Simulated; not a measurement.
**Where Hf_Ga puts its levels in the gap of Ga2O3 (C2/m)**

Wanted: the transition levels of a substitutional impurity in Ga2O3 (C2/m), from a cell of 120 host atoms with 1 Ga taken out and 1 Hf put in.

Main program and level: unnamed code; place-levels on r2SCAN runs: charge-transition levels and formation energies with image-charge correction and potential alignment at the atomic sites; PAW set soft_1.

Experimental background.

For Ga2O3, beta, monoclinic (solid-state synthesised powder, 1400 C in air, 300 K), “Photoelectric Studies as the Key to Understanding the Nonradiative Processes in Chromium Activated NIR Materials” (2024, pmc:11328124) gives, by diffuse reflectance, Tauc plot: band gap (optical gap, direct-transition analysis, x = 0.0) 4.6 eV [Direct-transition Tauc analysis of powder; fundamental gap is indirect, about 0.04 eV …].

## Step 1: The structure

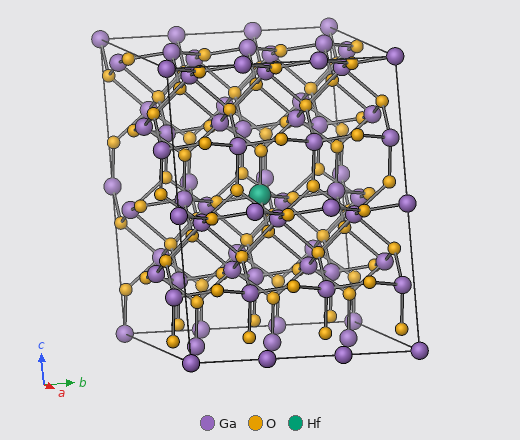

The starting structure, seen slightly off an axis (gallium purple, oxygen orange, hafnium teal). Bonds to atoms that aren't drawn are left out. Some periodic images of atoms are drawn too.

The cell holds 120 atoms: 47 Ga, 72 O and 1 Hf. Its edges and angles: a = 12.253 Å, b = 9.117 Å, c = 11.616 Å, α = 90.0°, β = 103.8°, γ = 90.0°. It derives from Ga2O3 (space group C2/m). Nearest the centre at fractional (0.591, 0.500, 0.397): Hf48 at 0.00 Å, O78 at 1.83 Å, O90 at 1.84 Å, O50 at 1.84 Å, O56 at 1.87 Å, Ga88 at 3.04 Å, Ga8 at 3.04 Å, Ga42 at 3.28 Å.

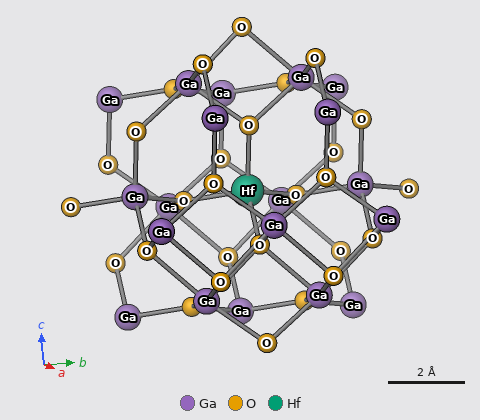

The atoms within 5 Å of the centre.

The host's dielectric constants go in as inputs: (4.07, 4.18, 4.18) for the electrons alone, principal values (10.78, 10.83, 13.86) with the ions, computed on the host (DFPT, PBEsol, on the r2SCAN cell), and a cell off the functional's own equilibrium shifts the ionic part.

The cell's shortest repeat is 9.1 Å.

## Step 2: What was run first

A transition level is the Fermi level at which two charge states cost the same, so each charge needs its own total energy, at its own relaxed structure.

Random displacements of about 0.05 Å break the site symmetry at the start, so that the relaxation can reach a distorted minimum if there is one. Forces are taken at one point at (¼, ¼, ¼). The cell holds 1 electron more than the neutral one, with a uniform background that keeps it neutral on the whole.

The sampling was tested on the host first: at the k-points planned (1x1x1 shifted 0.25 0.25 0.25) its energy lies 0.000 eV an atom from the dense-mesh value, under the bound of 0.02 eV set for this test; that bounds the host's error, not the defect's.

One of the inputs; charge, spin and start change from state to state.

The input, qm1.relax/input.yaml:

```yaml
crystal:
  lattice:
    - [12.25319083, 0.0, -0.00523009]
    - [0.0, 3.03896096, 0.0]
    - [-1.38346229, 0.0, 5.64095242]
  atoms:
    - { symbol: Ga, position: [0.34129147, 0.0, 0.68554557] }
    - { symbol: Ga, position: [0.84129147, 0.5, 0.68554557] }
    - { symbol: Ga, position: [0.15870853, 0.5, 0.31445443] }
    - { symbol: Ga, position: [0.65870853, 0.0, 0.31445443] }
    - { symbol: Ga, position: [0.4094761, 0.5, 0.2051927] }
    - { symbol: Ga, position: [0.9094761, 0.0, 0.2051927] }
    - { symbol: Ga, position: [0.0905239, 0.0, 0.7948073] }
    - { symbol: Ga, position: [0.5905239, 0.5, 0.7948073] }
    - { symbol: O, position: [0.003746, 0.5, 0.74380369] }
    - { symbol: O, position: [0.503746, 0.0, 0.74380369] }
    - { symbol: O, position: [0.496254, 0.0, 0.25619631] }
    - { symbol: O, position: [0.996254, 0.5, 0.25619631] }
    - { symbol: O, position: [0.32666853, 0.5, 0.43647625] }
    - { symbol: O, position: [0.82666853, 0.0, 0.43647625] }
    - { symbol: O, position: [0.17333147, 0.0, 0.56352375] }
    - { symbol: O, position: [0.67333147, 0.5, 0.56352375] }
    - { symbol: O, position: [0.16419004, 0.0, 0.10911846] }
    - { symbol: O, position: [0.66419004, 0.5, 0.10911846] }
    - { symbol: O, position: [0.33580996, 0.5, 0.89088154] }
    - { symbol: O, position: [0.83580996, 0.0, 0.89088154] }
  supercell: [1, 3, 2]
  defects: [{ substitution: { at: 47, symbol: Hf } }]
total_charge: -1
basis:
  ecutwfc: 500
  xc_grid: 2
hamiltonian:
  xc: r2scan
  pseudopotentials: { kind: paw, paw: { folder: soft_1 } }
kpoints:
  mp_grid: { grid: [1, 1, 1], shift: [0.25, 0.25, 0.25] }
scf:
  occupations: { method: fixed }
  max_iter: 100
output:
  forces: true
  charged_corrections:
    epsilon: [4.07, 4.18, 4.18]
    static_epsilon: [[11.02, 0.0, -0.83], [0.0, 10.83, 0.0], [-0.83, 0.0, 13.62]]
relax:
  f_tol: 0.02
  max_steps: 80
  random_displacement: { amplitude: 0.05, seed: 1084 }
checkpoint:
  write: "../qm1.relax.run"
  compress: false
  write_wavefunctions: true
  write_every: 100000
```

Command:

```console
$ dft run input.yaml --threads 32 --pin off --max-ram 56524MiB --backend cuda --events-out ev --progress --plain --runs-dir out --max-vram 78GiB
```

Defect states can disperse in a cell of this size, so the energy is taken again at a 2×2×2 shifted mesh, on the relaxed structure.

The run of this state that the levels use, under r2SCAN:

The input, qm1.point/input.yaml:

```yaml
crystal:
  checkpoint: "../qm1.relax.run"
  host: checkpoint
total_charge: -1
basis:
  ecutwfc: 500
  xc_grid: 2
hamiltonian:
  xc: r2scan
  pseudopotentials: { kind: paw, paw: { folder: soft_1 } }
kpoints:
  mp_grid: { grid: [2, 2, 2], shift: [0.5, 0.5, 0.5] }
scf:
  occupations: { method: fermi_dirac, width: 0.01 }
  max_iter: 100
output:
  forces: true
  eigenvalues: true
  charged_corrections:
    epsilon: [4.07, 4.18, 4.18]
    static_epsilon: [[11.02, 0.0, -0.83], [0.0, 10.83, 0.0], [-0.83, 0.0, 13.62]]
    defect_position: [0.590524, 0.5, 0.397404]
  eigenstates: { localisation: true }
  populations: true
  band_densities: [{ bands: [v1, v1] }, { bands: [c1, c1] }]
  write_density: true
  write_potential: true
  volumetric_format: npy
checkpoint:
  read: "../qm1.relax.run"
  write: "../qm1.point.run"
  compress: false
  write_wavefunctions: false
  write_every: 100000
```

Relaxations under r2SCAN at one point at (¼, ¼, ¼); times on 1 × NVIDIA GB200 with 32 threads of Arm Neoverse V2, shared host:

```
charge  moment (μB)  occupations    outcome  steps  largest displacement against the far atoms (Å)  time
    −1            0        fixed  converged      9                                            0.12  14 s
     0            1        fixed  converged      7                                            0.12  21 s
    +1            0        fixed  converged      6                                            0.12  13 s
    −1            2        fixed  converged      8                                            0.12  20 s
```

Single points under r2SCAN at a 2×2×2 shifted mesh; times on 1 × NVIDIA GB200 with 32 threads of Arm Neoverse V2, shared host:

```
charge  moment (μB)  occupations    outcome   time
    −1            0  fermi-dirac  converged  7.6 s
     0            1  fermi-dirac  converged   17 s
    +1            0  fermi-dirac  converged  6.7 s
    −1            2  fermi-dirac  converged   17 s
```

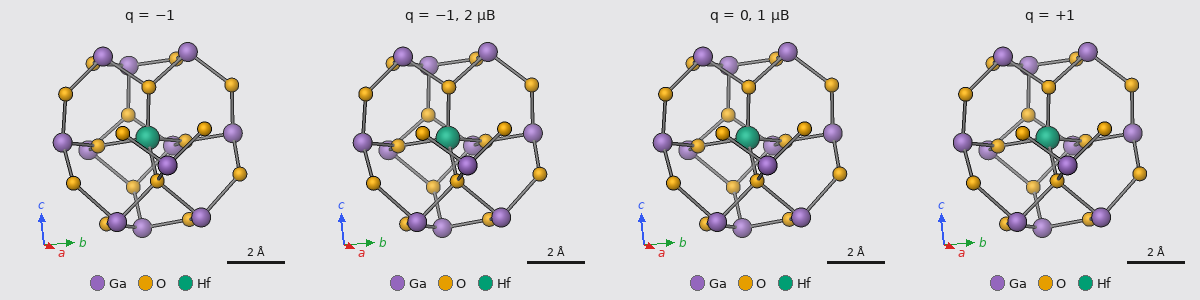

The structures near the centre after relaxation with r2SCAN, by charge.

Distances (Å) from Hf48 to the nearest atoms after relaxation with r2SCAN:

```
charge  moment (μB)      1.      2.      3.      4.       5.       6.
    −1            0  O 1.93  O 1.93  O 1.93  O 1.96  Ga 3.10  Ga 3.11
    −1            2  O 1.93  O 1.93  O 1.93  O 1.96  Ga 3.10  Ga 3.11
     0            1  O 1.93  O 1.93  O 1.93  O 1.96  Ga 3.10  Ga 3.10
    +1            0  O 1.93  O 1.93  O 1.93  O 1.97  Ga 3.10  Ga 3.10
```

## Step 3: Levels against the band edges, r2SCAN

A charged cell interacts with its images and the background, and its potential has another zero than the host's. place-levels removes the first by a point-charge model, screened by the static dielectric constant since the ions have relaxed around the charge, and the second by comparing potentials at atoms far from the defect.

The host is a run of the defect-free crystal in the same cutoffs, grids and k-points, so that basis and sampling errors cancel in part in the differences. Its band edges come from a run of the primitive cell that searches the zone for them. The host is run in a cell of 20 atoms on a matching mesh. Chemical potentials are energies per atom of Ga (alpha-Ga (Cmce)) and Hf (hcp), run with the same functional and cutoff.

The input, levels.point.yaml:

```yaml
host:
  run: host.point.run
  levels_from: { run: edges.point.run }
states: [qm1.point.run, q0_M1.point.run, qp1.point.run, qm1_M2.point.run]
geometry_from:
  qm1.point.run: qm1.relax.run
  q0_M1.point.run: q0_M1.relax.run
  qp1.point.run: qp1.relax.run
  qm1_M2.point.run: qm1_M2.relax.run
  host.point.run: host.relax.run
chemical_potentials:
  Ga:
    energy: -3790.270342
    dataset: <sha256 of the dataset>
  Hf:
    energy: -15733.791958
    dataset: "<sha256 of the dataset>"
epsilon: [4.07, 4.18, 4.18]
static_epsilon:
  - [11.02, 0.0, -0.83]
  - [0.0, 10.83, 0.0]
  - [-0.83, 0.0, 13.62]
vertical:
  - { from: qm1.point.run, to: qm1.point_neutral.run }
  - { from: qp1.point.run, to: qp1.point_neutral.run }
  - { from: qm1_M2.point.run, to: qm1_M2.point_neutral.run }
```

Command:

```console
$ dft place-levels levels.point.yaml -- --threads 32 --pin off --max-ram 56524MiB --backend cuda --max-vram 78GiB
```

Numbers of over 12 decimals in the logs are rounded to 6 here.

Log:

```text
[... repeated set-up lines and file paths are left out, and long positions are rounded to six places ...]
(+1/0) 3.050 eV above the valence edge (+3.694 eV without the band-filling correction), in the conduction band; not on the lower envelope
(0/-1) 3.045 eV above the valence edge (+3.904 eV without the band-filling correction), in the conduction band; not on the lower envelope
(+1/-1) 3.047 eV above the valence edge (+3.799 eV without the band-filling correction), in the conduction band: charges between them are lowest nowhere
formation energy of charge +1: -5.346 eV with the Fermi level at the valence edge
formation energy of charge 0: -2.296 eV with the Fermi level at the valence edge
formation energy of charge -1: +0.749 eV with the Fermi level at the valence edge
vertical -1 to 0: no energy, since no alignment is typed
  the change from vertical[0].from (qm1.point.run) to vertical[0].to (qm1.point_neutral.run): by its potential at epsilon [4.07, 4.18, 4.18] it stands at 0.474 0.004 0.431, with an rms radius of about 8.4 Å (5.6 4.0 4.8 Å across the planes of the cell's [...]
vertical +1 to 0: no energy, since no alignment is typed
  the change from vertical[1].from (qp1.point.run) to vertical[1].to (qp1.point_neutral.run): by its potential at epsilon [4.07, 4.18, 4.18] it stands at 0.487 1.000 0.426, with an rms radius of about 8.4 Å (5.6 4.0 4.9 Å across the planes of the cell's [...]
vertical -1 to 0: no energy, since no alignment is typed
  the change from vertical[2].from (qm1_M2.point.run) to vertical[2].to (qm1_M2.point_neutral.run): by its potential at epsilon [4.07, 4.18, 4.18] it stands at 0.595 0.993 0.437, with an rms radius of about 8.1 Å (5.2 3.9 4.9 Å across the planes of the cell's [...]
  edges by r2scan of host.levels_from (edges.point.run), its mesh sampled to repeats of 27.35 Å (the valence edge +0.028 eV and the conduction edge -0.706 eV from those of the host's own run), gap 3.035 eV; the host is sampled to repeats of 29.47 Å
  the defect's cells are sampled to repeats of 29.47 Å, like sampling
  charge +1: -234890.9908 eV with its correction of +0.344 eV, at epsilon [[11.02, 0, -0.83], [0, 10.83, 0], [-0.83, 0, 13.62]], aligned at sites: +0.1854 eV, mean over 80 atomic sites at or beyond 4.56 Å from the defect at [0.5905, 0.5000, 0.3974], with [...]
  charge 0: +0.000 eV for its dipole among its images, +0.000 omitted
  charge -1: -234868.0693 eV with its correction of -0.140 eV, at epsilon [[11.02, 0, -0.83], [0, 10.83, 0], [-0.83, 0, 13.62]], aligned at sites: +0.2978 eV, mean over 80 atomic sites at or beyond 4.56 Å from the defect at [0.5905, 0.5000, 0.3974], with [...]
  charge -1: states[3] (qm1_M2.point.run) stands 0.929 eV higher, with a moment of 2.00 μB against 0.00
  of states[2] (qp1.point.run): it parts from the run at its places by a charge that spreads by about 5.6 Å along one vector (2.1 Å or more is wide), by its potential at epsilon [4.07, 4.18, 4.18], taken for that of held ions (one typed too small widens it), [...]
  of states[1] (q0_M1.point.run): a band-filling correction moves a carrier to the host's band edge, which changes its energy by -0.644 eV; [...]
  of states[0] (qm1.point.run): it parts from the run at its places by a charge that spreads by about 5.6 Å along one vector (2.1 Å or more is wide), by its potential at epsilon [4.07, 4.18, 4.18], taken for that of held ions (one typed too small widens it), [...]
```

Wall time 0.53 s (32 threads of Arm Neoverse V2, shared host).

Levels between the charges placed, in eV above the valence top:

```
        gap (eV)  (+1/0)  (0/−1)
r2SCAN      3.04    3.05    3.04
```

Corrections by state:

```
charge  moment (μB)  image terms and alignment (eV)  band filling (eV)                                  ε used  over the lowest of its charge, as the program ranks them, band filling apart (eV)
    +1          0.0                           0.344                  -  principal values (10.78, 10.83, 13.86)                                                                              0.000
     0          1.0                           0.000             -0.644                                       -                                                                              0.000
    −1          0.0                          -0.140             -1.502  principal values (10.78, 10.83, 13.86)                                                                              0.000
    −1          2.0                          -0.143                  -  principal values (10.78, 10.83, 13.86)                                                                              0.929
```

The charged structures listed were also run neutral, and place-levels reads from each pair, by the potential or the spins, how wide the charge is by which they differ; that can be the carrier of either run.

```
charge  rms radius (Å)  spread where it is widest against the cell (Å)  wide from (Å)  reading
    +1             8.4                                            5.56           2.06     wide
    −1             8.4                                            5.62           2.06     wide
```

The neutral runs of these pairs need not share the spin of the lowest neutral state, and very wide values only mean spread over the cell.

From the program's caveats on the states, each cut to its opening words:

- charge +1, −1: it parts from the run at its places by a charge that spreads by about 5.6 Å along one vector (2.1 Å or more is wide), by its potential at epsilon [4.07, 4.18, [...]
- charge 0 (1 μB): a band-filling correction moves a carrier to the host's band edge, which changes its energy by -0.644 eV
- charge 0 (1 μB): its moments are held at its close (magnetization.spin_locking), by a field of 0.065 eV a Bohr magneton, and its energy and levels are of the state that this [...]
- charge 0 (1 μB), −1 (2 μB): flagged: stability check not made
- charge −1: a band-filling correction moves a carrier to the host's band edge, which changes its energy by -1.502 eV
- charge −1: its alignment with the host at atomic sites is doubtful: the mean over the far sites moves by -0.0727 eV from their farther parts to their nearer, more than [...]
- charge −1 (2 μB): it parts from the run at its places by a charge that spreads by about 5.2 Å along one vector (2.1 Å or more is wide), by its potential at epsilon [4.07, 4.18, [...]
- charge −1 (2 μB): its alignment with the host at atomic sites is doubtful: the mean over the far sites moves by -0.0724 eV from their farther parts to their nearer, more than [...]
- charge −1 (2 μB): its moments are held at its close (magnetization.spin_locking), by a field of 0.531 eV a Bohr magneton, and its energy and levels are of the state that this [...]

The host's formation energy from the elements is -2.085 eV per atom; it sets how far the chemical potentials can move.

(Continued in part 2 of 2.)

[Logs are printed without paths, hosts, clocks, repeated set-up lines and the standing remarks that a program may print on its own settings, such as how far it seeks lower states.]

[Hosts, paths, dates, database ids (printed as entryN), source tags and the programs' standing remarks are cut or masked in the printed files.]

[Where a table of states has a column of steps, it counts the stored structures, which are thinned; the runs took as many ionic steps or more.]

[A defect's name tells the site on which it was built; relaxed atoms can leave that site.]

[For some hosts the program warned that the k-mesh of the response run may be too coarse for force constants and the static dielectric constant; such warnings are not shown here.]
